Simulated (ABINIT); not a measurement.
# How the atoms sit in SnSb

SnSb in the cubic space group Fm3̄m; a = 6.040 Å. This is the relaxed structure, by LDA in ABINIT.

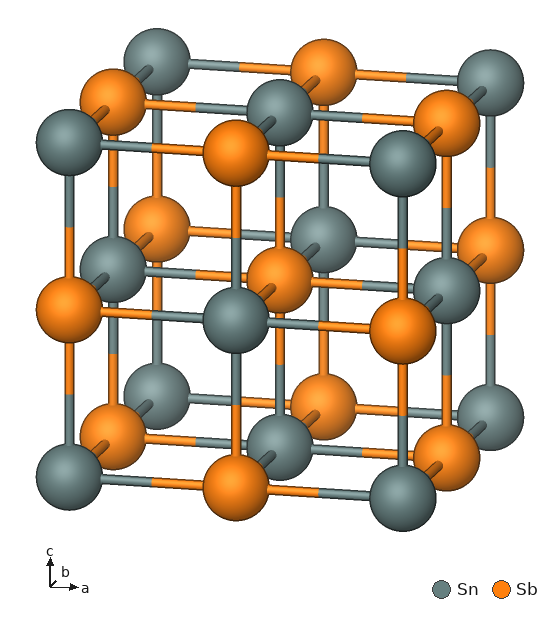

The picture shows more atoms than one cell owns: a corner is shared by eight cells, an edge by four and a face by two. That gives:

| element | place | drawn | share of each | atoms |
| --- | --- | --- | --- | --- |
| Sn | at a corner | 8 | 1/8 | 1 |
| Sn | on a face | 6 | 1/2 | 3 |
| Sb | on an edge | 12 | 1/4 | 3 |
| Sb | inside | 1 | 1 | 1 |

So the cell holds 4 Sn and 4 Sb, which is four formula units of SnSb.

Its volume is 220.40 Å³ and the atoms in it weigh 961.88 u, so the density is 961.88 × 1.6605 / 220.40 = 7.25 g/cm³.

The run (ABINIT, relax cell and atoms, LDA, SnSb, 2 atoms, k-mesh 8×8×8, cutoff 544.2 eV) took 44 s on 4 MPI ranks of Intel Xeon Platinum 8488C (Sapphire Rapids), shared host.
